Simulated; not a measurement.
## Electronic structure of MnPd in real space

Input

```
crystal:
  lattice:
    - [-3.1235795302, 0.0, 0.0]
    - [0.0, 3.1235795302, 3.1235795302]
    - [0.0, 3.1235795302, -3.1235795302]
  atoms:
    - { symbol: Mn, position: [1.0, 0.0, 0.0], spin: 4.37 }
    - { symbol: Mn, position: [1.0, 0.5, 0.5], spin: 4.37 }
    - { symbol: Pd, position: [0.5, 0.5, 0.0], spin: 0.41 }
    - { symbol: Pd, position: [0.5, 0.0, 0.5], spin: 0.41 }
basis:
  ecutwfc: 420
kpoints:
  mp_grid: { grid: [12, 8, 8] }
hamiltonian:
  xc: pbe
scf:
  occupations: { method: gaussian, width: 0.15 }
output:
  forces: true
  stress: true
  eigenvalues: true
  populations: true
  write_density: true
  write_potential: true
  elf: true
  volumetric_format: npy
magnetization:
  spin_polarized: true
```

Run with:

```sh
dft run input.yaml --threads 1 --pin off --max-ram 2560MiB --backend cpu --events-out ev --progress --plain --runs-dir out
```

Space group Pm-3m; a structure from a database of computed crystals, not necessarily the ambient phase; the SCF solution may not be the lowest one; the program warned that another magnetic order may lie lower; spin-polarised.

These are results of an electronic-structure code, DFT PBE, scalar-relativistic, plane waves, PAW, not measurements.

Core electrons are frozen (PAW), and the valence fields are smoothed inside the atomic spheres.

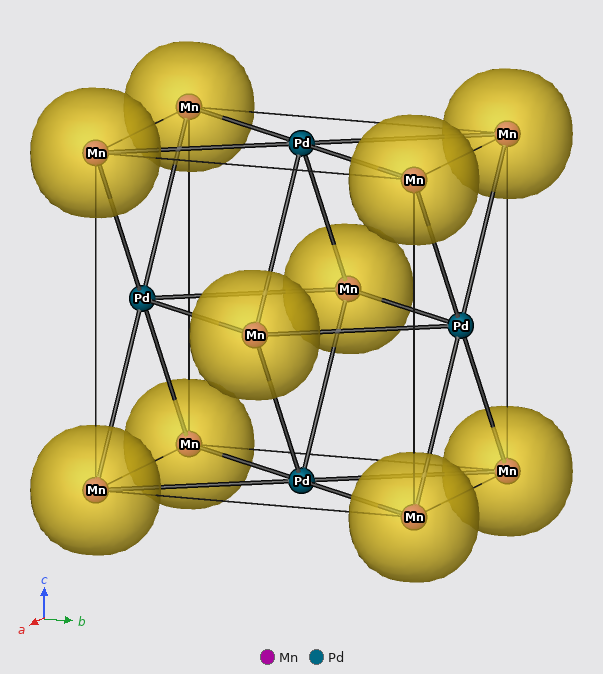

Figure 1. Isosurface of the spin density (up minus down) at +0.3 e/Å³ (yellow), seen slightly off an axis. Sticks mark near contacts.

**Where is the spin, and how is it ordered?**

The spin density sits on Mn: +4.0 μB (×2) in one cell of 4 atoms, with smaller moments on Pd (up to +0.36 μB): parallel moments (a ferromagnetic arrangement) in this solution. The cell of the calculation (4 atoms) carries 8.9 μB of net spin moment.

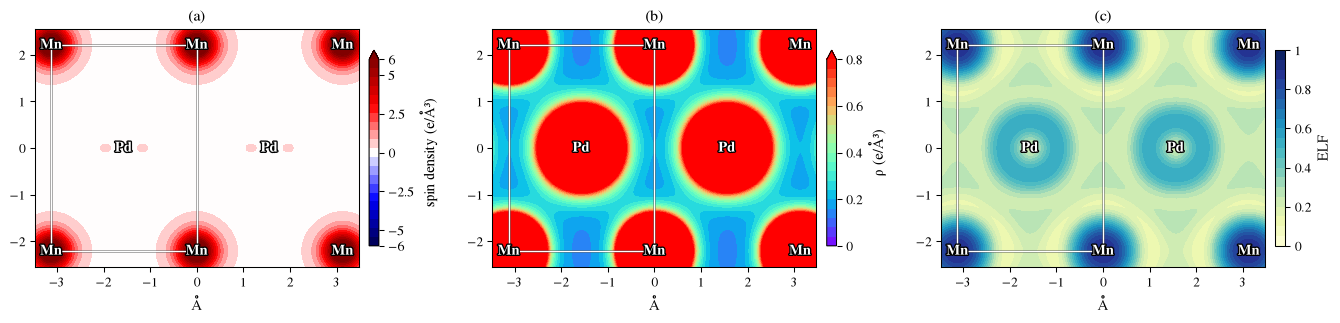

Figure 2. (a) spin density; (b) valence charge density (pseudo); (c) electron localisation function on the (010) plane of the calculation cell.

**What do the fields say about this system?**

- The plane passes through Mn and Pd nuclei.
- Mn–Pd (2.71 Å): ρ at the midpoint is about 0.28 e/Å³; the ELF is about 0.25 at the midpoint: no shared electron pair shows on this line.
- Between the atoms the lowest density in this plane is 0.15 e/Å³.
- The features right at Mn and Pd lie inside the PAW spheres, where the map follows smoothed inner orbitals and isn't to be read closely.

Time and hardware: the PBE single point behind this (4 atoms in its input) took 99 s on one thread of Intel Xeon at 2.5 GHz (Skylake/Cascade Lake), with a peak memory of 0.71 GiB. The host was shared, and the program was a development build.
